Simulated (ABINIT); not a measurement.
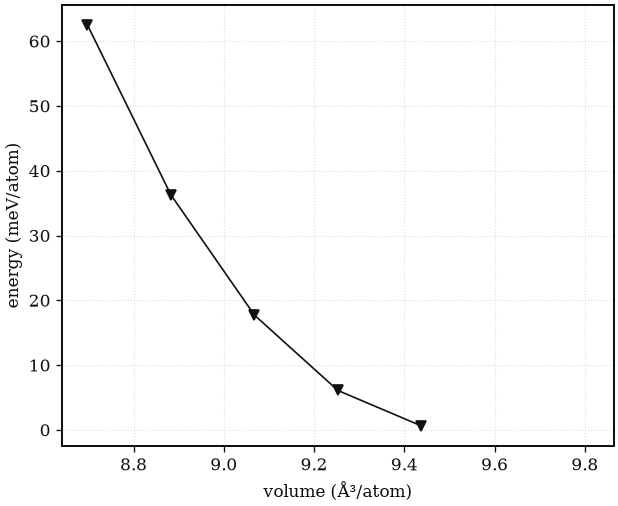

The plot gives the computed energy against volume for MnO₂, space group P4_2/mnm (No. 136).

The given structure:
```
Mn O
1.0
     4.40042    0.00000    0.00000
     0.00000    4.40042    0.00000
     0.00000    0.00000    2.86708
Mn O
2 4
Direct
  0.50000 0.50000 0.50000
  0.00000 0.00000 0.00000
  0.80492 0.19508 0.50000
  0.69508 0.69508 0.00000
  0.19508 0.80492 0.50000
  0.30492 0.30492 0.00000
```

Calculation (ABINIT 10.8.3): plane-wave DFT, collinear spins; energies at scaled volumes of the given cell, shape and fractions fixed, counted from the fit's minimum, third-order Birch-Murnaghan fit. Level: PBE, collinear spin.

- k mesh: 6×6×9
- occupations: Fermi–Dirac
- smearing width: 0.05 eV
- potentials: JTH PAW PBE v2.0
- wave cutoff: 707.5 eV
- program settings: ecut fine grid 1306.15 eV

The points at volume 9.6230 Å³/atom and 9.8080 Å³/atom are left out of the plot. What values does the calculation give there?

| volume (Å³/atom) | energy (meV/atom) |
| --- | --- |
| 9.6230 | 0.71 |
| 9.8080 | 5.73 |

Caveats: pressures at fixed basis lie under the slope of the energies; shape and atomic fractions are frozen while scaling, which makes layered, chain and framework solids too stiff.

The PBE equation of state behind this (6 atoms in its input) needed 14 min of wall time on 4 MPI ranks of Arm Neoverse V2. Launch command: `mpirun --bind-to none -np 4 abinit run.abi > log 2>&1`. The host was shared with other jobs, which can slow a run.
